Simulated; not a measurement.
Li3Mg3H: single-point calculation

- system: Li3Mg3H (slab, 14 atoms in the cell)
- method: DFT PBEsol, scalar-relativistic, plane waves, PAW, no spin polarisation

The structure derives from a Materials Project entry. Figures and captions count atoms from 1; the log counts them from 0 in places.

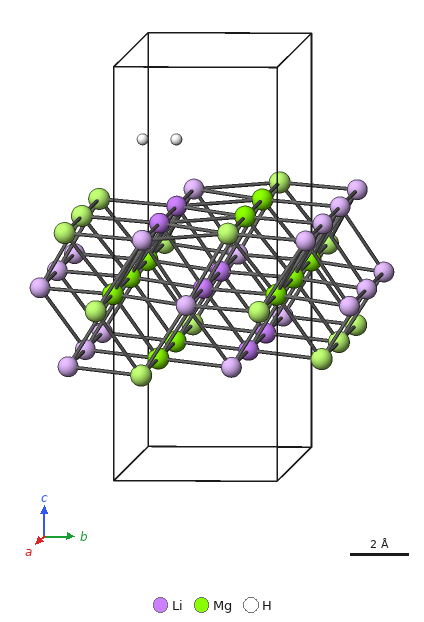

The structure as given in the input (ball-and-stick view of the cell of the calculation, with the vacuum cut short, seen slightly off an axis; neighbours outside the cell are drawn fainter).

## The input
```yaml
crystal:
  lattice:
    - [6.0253439304, 0.0, 0.0]
    - [-1.0368797563, 5.629476509, 0.0]
    - [0.0, 0.0, 22.8105013686]
  atoms:
    - { symbol: Li, position: [0.1286395062, 0.7475285953, 0.1753578291] }
    - { symbol: Li, position: [0.6286395062, 0.7475285953, 0.1753578291] }
    - { symbol: Mg, position: [0.3786395062, 0.2475285953, 0.1753578291] }
    - { symbol: Mg, position: [0.8786395062, 0.2475285953, 0.1753578291] }
    - { symbol: Li, position: [0.2534479804, 0.4968013262, 0.278767002] }
    - { symbol: Li, position: [0.7534479804, 0.4968013262, 0.278767002] }
    - { symbol: Mg, position: [0.0044038362, 0.9961396828, 0.2827426523] }
    - { symbol: Mg, position: [0.5044038362, 0.9961396828, 0.2827426523] }
    - { symbol: Li, position: [0.3535206334, 0.2494386221, 0.3862475983] }
    - { symbol: Li, position: [0.8535206334, 0.2494386221, 0.3862475983] }
    - { symbol: Mg, position: [0.1464402521, 0.7305985905, 0.3860054452] }
    - { symbol: Mg, position: [0.6464402521, 0.7305985905, 0.3860054452] }
    - { symbol: H, position: [0.8535206334, 0.1462795665, 0.5177659701] }
    - { symbol: H, position: [0.8535206334, 0.3525976776, 0.5177659701] }
basis:
  ecutwfc: 420
kpoints:
  mp_grid: { grid: [5, 5, 1] }
hamiltonian:
  xc: pbesol
scf:
  occupations: { method: gaussian, width: 0.1 }
output:
  forces: true
  eigenvalues: true
efield:
  axis: 3
  dipole_correction: true
  ramp_width: 0.04
```

Run as:
```bash
dft run input.yaml --threads 1 --pin off --max-ram 3072MiB --backend cpu --events-out ev --progress --plain --runs-dir out
```

## The program's output
```
Engine: dft, aarch64-unknown-linux-gnu
Pseudopotentials: kind: paw
Pseudopotential: Li, paw, valence charge 3, recommended cutoff 420 eV (normal), Li.paw
Pseudopotential: Mg, paw, valence charge 10, recommended cutoff 420 eV (normal), Mg.paw
Pseudopotential: H, paw, valence charge 1, recommended cutoff 420 eV (normal), H.paw
Functional definition: PBEsol
  exchange = pbesol_x
  correlation = pbesol_c
Crystal: 14 atoms, lattice volume = 773.722 Å³
Basis set: ecut = 420 eV, 15093 PW (Γ), exchange–correlation on 90×80×320 points (8 copies of the dense FFT grid, shifted against one another)
Bands: 54, of which v1, the nominal top of the filled ones, is band 40 counted from 1 (39 counted from 0)
Symmetry: 1 space group operations
Space group: P1 (ITA 1), of the structure as read, at distance tolerance 9.2e-5 Å
k-points: 13 of 25 (time reversal used)
Non-local potential: Li, projectors of the file, l = 0: 3, l = 1: 2, l = 2: 1
Non-local potential: Mg, projectors of the file, l = 0: 3, l = 1: 2, l = 2: 1
Non-local potential: H, projectors of the file, l = 0: 2, l = 1: 1
PAW form: soft (Blöchl's): semilocal exchange-correlation on the pseudo side does not see the compensation charge
PAW frozen core: Mg, regenerated for the run's functional, and the local potential with it (the file was generated under x = pbe(κ = 0.804, μ = 0.2195149727645171), c = pbe(β = 0.06672455060314922))
PAW one-centre angular grid: Li, 110 points (default); XC on 64 Gauss nodes
PAW one-centre angular grid: Mg, 110 points (default); XC on 64 Gauss nodes
PAW one-centre angular grid: H, 110 points (default); XC on 64 Gauss nodes
Initial density: superposition of atomic densities (neutral atoms: chi_scale 0, normalization atom), corrected by the library's trained network
Initial wavefunctions: pseudopotential atomic-orbital guess
Functional: x = pbesol(κ = 0.804, μ = 0.12345679012345678), c = pbesol(β = 0.046)
SCF iter   1: F=—  HF=-12717.820443 eV  |F-HF|=—  |Δ(HF+E_count)|=         —  Δρ=2.16e-3  dr2=2.01e-1  ethr=1.77e-3  p=-0.144 e·Å  D=-3.37e-2 V/Å  ΔV_dip=0.77 eV  dr2_dipole=9.18e-2  V_vac-E_F(+/−)=4.32/3.55 eV  ⟨swp⟩=14.5  Hψ=4299  notcnv=0  defer=4
efield: sawtooth ramp at fractional position 0.8266 (placed from the atoms, in the widest stretch of the axis that holds none; the zero of the levels goes with the place), width 0.0400; the density the first Hamiltonian is built on has a dipole p = -0.144 e·Å; the dipole correction subtracts the counter field D = -3.37e-2 V/Å, which shifts the + side's vacuum level by +0.77 eV against the − side's; the planar-averaged density in the ramp window peaks in size at 3.0e-5 e/Å³
preconditioner: auto → LDOS  [metal: Δε(μ)=0.017 eV  Ē_g=4.571 eV  σ=0.100 eV  W_gap=0.10  n_scr=88 (ndim 8)  ℏωp=6.0 eV  f_vac=0.558  D(μ)=7.84/eV (n_scr^D=32)  β→1.0]
SCF iter   2: F=—  HF=-12717.775865 eV  |F-HF|=—  |Δ(HF+E_count)|=   4.46e-2  Δρ=7.30e-4  dr2=6.01e-3  ethr=2.51e-4  p=-0.041 e·Å  D=-9.50e-3 V/Å  ΔV_dip=0.22 eV  dr2_dipole=1.69e-6  V_vac-E_F(+/−)=3.84/3.62 eV  ⟨swp⟩=2.0  Hψ=1014  notcnv=0  defer=68
SCF iter   3: F=—  HF=-12717.774602 eV  |F-HF|=—  |Δ(HF+E_count)|=   1.26e-3  Δρ=3.15e-4  dr2=9.99e-4  ethr=7.51e-6  p=-0.028 e·Å  D=-6.66e-3 V/Å  ΔV_dip=0.15 eV  dr2_dipole=2.69e-5  V_vac-E_F(+/−)=3.78/3.63 eV  ⟨swp⟩=2.0  Hψ=1171  notcnv=0  defer=67
SCF iter   4: F=—  HF=-12717.774292 eV  |F-HF|=—  |Δ(HF+E_count)|=   3.10e-4  Δρ=7.35e-5  dr2=1.36e-4  ethr=1.25e-6  p=-0.023 e·Å  D=-5.33e-3 V/Å  ΔV_dip=0.12 eV  dr2_dipole=7.16e-6  V_vac-E_F(+/−)=3.75/3.63 eV  ⟨swp⟩=2.0  Hψ=1135  notcnv=0  defer=67
SCF iter   5: F=—  HF=-12717.774295 eV  |F-HF|=—  |Δ(HF+E_count)|=   3.31e-6  Δρ=2.30e-5  dr2=1.57e-5  ethr=1.70e-7  p=-0.020 e·Å  D=-4.67e-3 V/Å  ΔV_dip=0.11 eV  dr2_dipole=2.15e-7  V_vac-E_F(+/−)=3.74/3.63 eV  ⟨swp⟩=3.0  Hψ=1121  notcnv=0  defer=67
SCF iter   6: F=—  HF=-12717.774181 eV  |F-HF|=—  |Δ(HF+E_count)|=   1.15e-4  Δρ=5.52e-6  dr2=1.13e-6  ethr=1.97e-8  p=-0.019 e·Å  D=-4.39e-3 V/Å  ΔV_dip=0.10 eV  dr2_dipole=6.85e-8  V_vac-E_F(+/−)=3.74/3.64 eV  ⟨swp⟩=2.0  Hψ=797  notcnv=0  defer=66
SCF iter   7: F=-12717.774181 eV  HF=-12717.774181 eV  |F-HF|=1.89e-8  |Δ(HF+E_count)|=   2.86e-7  Δρ=1.46e-6  dr2=4.15e-8  ethr=1.25e-10  p=-0.018 e·Å  D=-4.29e-3 V/Å  ΔV_dip=0.10 eV  dr2_dipole=6.09e-9  V_vac-E_F(+/−)=3.73/3.64 eV  ⟨swp⟩=15.5  Hψ=3809  notcnv=0
SCF 1 converged in 7 iterations: F = -12717.774181 eV  dr2 = 4.15e-8
  greatest PAW one-centre occupation: 1.000 electrons in one spin orbital (limit 2), on the Mg atom at site 6 (counted from 0), in its partial waves of l = 0
```

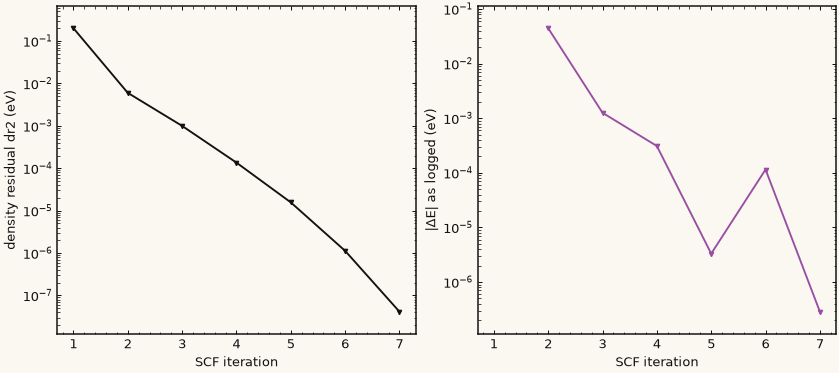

Convergence of the self-consistent field: density residual dr2 and size of the energy change against the SCF iteration. The residual falls at every step.

```
SCF converged after 7 iterations
Free energy (F): -12717.774181 eV
Harris-Foulkes:  -12717.774181 eV  (|F-HF|=1.89e-8)
Internal energy: -12717.734360 eV  (E = F + TS)
E sigma→0 (E₀):  -12717.754271 eV
Entropy (-TS):   -0.039821 eV (-2.844 meV/atom)
Fermi energy:    -1.186159 eV
Dipole field:    D = -0.004242 V/Å  (p = -0.018136 e·Å, saw-weighted, corrected)
Work function:   Φ+ = 3.7333 eV   Φ− = 3.6365 eV
Levels:          The Fermi level and band energies are counted from a zero that moves with the ramp; work functions are not
--- Per-component energies (eV) ---
  E_band       = -3134.894049
  E_kinetic    = 594.557174
  E_local      = -41351.326013  (includes V_loc(G=0)·N_el)
  E_nonlocal   = 382.746137
  E_hartree    = 18892.015311
  E_xc         = -239.900847
  E_vxc        = -310.912587  (∫ρ·V_xc dr)
  E_paw        = -1806.610149  (= ΣΔE_a)
  E_vpaw       = -233.511501  (= ΣTr[D̂ρ^β])
  E_aug_tail   = -0.001755  (compensation charges beyond the density's cutoff)
  E_efield     = 0.000038  (sawtooth field / dipole correction)
  E_vefield    = -0.460957  (∫n·V_field dr)
  E_ewald      = 10810.432569
  E_core_change = 0.353174  (= ΣΔE_core)
  E_smearing   = -0.039821  (= −TS)
  E_closure    = -0.000000  (closes the sum)
  Σ components = -12717.774181   (vs F -12717.774181, Δ=0.00e0)
--- Forces (eV/Å), atoms counted from 1 ---
  atom   1  Li     0.04005493    -0.00866802    -0.00004745
  atom   2  Li     0.04205165    -0.00909807     0.00222995
  atom   3  Mg    -0.03939756     0.01514916    -0.00105936
  atom   4  Mg    -0.04098374     0.02122185     0.00088251
  atom   5  Li     0.00367855    -0.00828074     0.00522126
  atom   6  Li     0.00502414    -0.01421716    -0.00522070
  atom   7  Mg    -0.00044933     0.00209958    -0.00103881
  atom   8  Mg    -0.00271362     0.00222378     0.00873539
  atom   9  Li    -0.00236877    -0.00473083    -0.00811175
  atom  10  Li    -0.00457809     0.00220019     0.13820604
  atom  11  Mg    -0.00920374     0.00902693     0.01149071
  atom  12  Mg     0.00867372     0.00095761     0.02024192
  atom  13  H     -0.77181835     4.13487934    -0.07369602
  atom  14  H      0.77201751    -4.14269583    -0.09780231
  max |Σ_I F_I| component: 6.78e-5 eV/Å
--- Band table (eV; the first three rows and the last of 13) ---
  k-point 0: bands = ["-76.9018", "-76.8968", "-76.8928", "-76.8871", "-76.6958", "-76.6915", "-47.3470", "-47.3340", "-47.3302", "-47.3194", "-46.8969", "-46.8865", "-43.8698", "-43.8640", "-43.8593", "-43.8547", "-43.8392", "-43.8358", "-43.8341", "-43.8328", "-43.8280", "-43.8218", "-43.8036", "-43.8013", "-43.6513", "-43.6395", "-43.6371", "-43.6338", "-43.6328", "-43.6187", "-6.6080", "-6.4046", "-5.2355", "-3.2041", "-2.8142", "-2.5418", "-2.0852", "-1.8434", "-1.5462", "-1.4631", "-1.3916", "-1.1913", "-0.1524", "0.0961", "0.4399", "0.6773", "0.8731", "1.3446", "1.4815", "1.6746", "1.8329", "2.0728", "2.1744", "2.3172"]
  k-point 1: bands = ["-76.9018", "-76.8968", "-76.8928", "-76.8871", "-76.6958", "-76.6915", "-47.3470", "-47.3340", "-47.3302", "-47.3194", "-46.8969", "-46.8865", "-43.8698", "-43.8640", "-43.8593", "-43.8547", "-43.8392", "-43.8358", "-43.8341", "-43.8328", "-43.8280", "-43.8218", "-43.8036", "-43.8013", "-43.6513", "-43.6395", "-43.6371", "-43.6338", "-43.6328", "-43.6187", "-6.5206", "-6.3501", "-5.1795", "-3.5311", "-2.8281", "-2.8023", "-2.3185", "-1.9924", "-1.5949", "-1.3514", "-1.2518", "-0.7482", "-0.6501", "0.3692", "0.5399", "0.8593", "1.0017", "1.0603", "1.4978", "1.8093", "1.8972", "1.9452", "2.0976", "2.2811"]
  k-point 2: bands = ["-76.9018", "-76.8968", "-76.8928", "-76.8871", "-76.6958", "-76.6915", "-47.3470", "-47.3340", "-47.3302", "-47.3194", "-46.8969", "-46.8865", "-43.8698", "-43.8640", "-43.8593", "-43.8547", "-43.8392", "-43.8358", "-43.8341", "-43.8328", "-43.8280", "-43.8218", "-43.8036", "-43.8013", "-43.6513", "-43.6395", "-43.6371", "-43.6339", "-43.6328", "-43.6187", "-6.4205", "-6.1369", "-5.1912", "-3.9477", "-3.4093", "-2.6146", "-2.2064", "-2.0013", "-1.7156", "-1.4733", "-1.3761", "-0.4698", "-0.4157", "-0.2414", "0.1484", "0.6878", "0.9271", "1.0765", "1.7259", "1.8635", "2.0211", "2.1340", "2.3336", "2.6488"]
  k-point 12: bands = ["-76.9017", "-76.8965", "-76.8931", "-76.8871", "-76.6955", "-76.6918", "-47.3460", "-47.3350", "-47.3289", "-47.3207", "-46.8955", "-46.8880", "-43.8697", "-43.8635", "-43.8597", "-43.8548", "-43.8377", "-43.8324", "-43.8292", "-43.8266", "-43.8243", "-43.8222", "-43.8143", "-43.8098", "-43.6416", "-43.6383", "-43.6365", "-43.6343", "-43.6333", "-43.6291", "-6.4413", "-5.8553", "-4.8687", "-4.5945", "-3.7457", "-2.7311", "-2.5440", "-2.0908", "-1.8280", "-1.2442", "-0.9380", "-0.7148", "-0.4211", "-0.0869", "0.4870", "0.7729", "1.0132", "1.4002", "1.5584", "2.0102", "2.2114", "2.4226", "2.7495", "2.8523"]
```

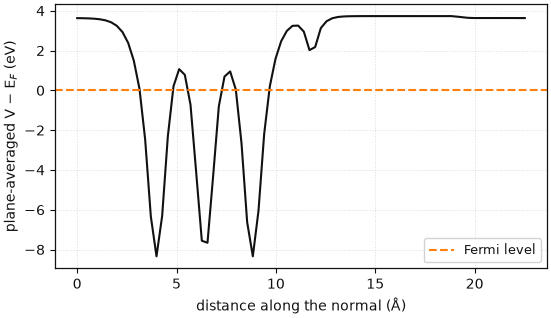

Plane average of the electrostatic potential energy of an electron across the cell, from the Fermi level. The vacuum level lies 3.73 eV above the Fermi level on the upper side and 3.64 eV on the lower.

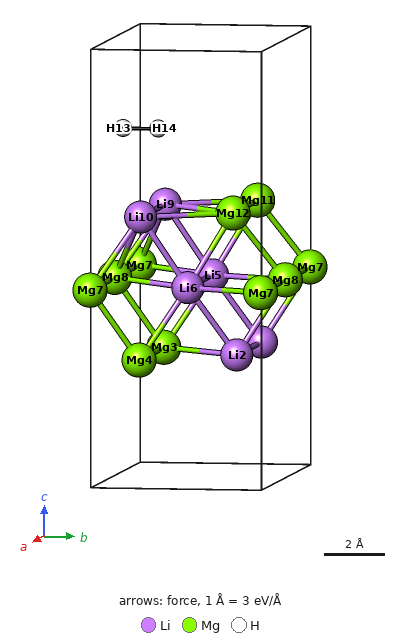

Forces on the atoms as black arrows (ball-and-stick view of the cell of the calculation, with the vacuum cut short, seen slightly off an axis; atoms are numbered from 1 in the order of the input); the smallest are left out. The largest act on H14 (4.22 eV/Å); H13 (4.21 eV/Å). The geometry is not a stationary point of this energy.

## Key numbers

| quantity | value |
| --- | --- |
| outcome | converged |
| electrons treated | 80 |
| free energy | −12717.7742 eV |
| work function, top face | 3.73 eV |
| work function, bottom face | 3.64 eV |
| Fermi energy | −1.186 eV |
| gap on the k-point mesh | none (metallic) |
| work function (upper face) | 3.73 eV |
| largest force (length of the vector) | 4.215 eV/Å |
| hardware | 1 thread of Arm Neoverse V2, 24 GiB of memory available, shared host |
| wall time | 38 s |
| peak memory | 0.86 GiB |
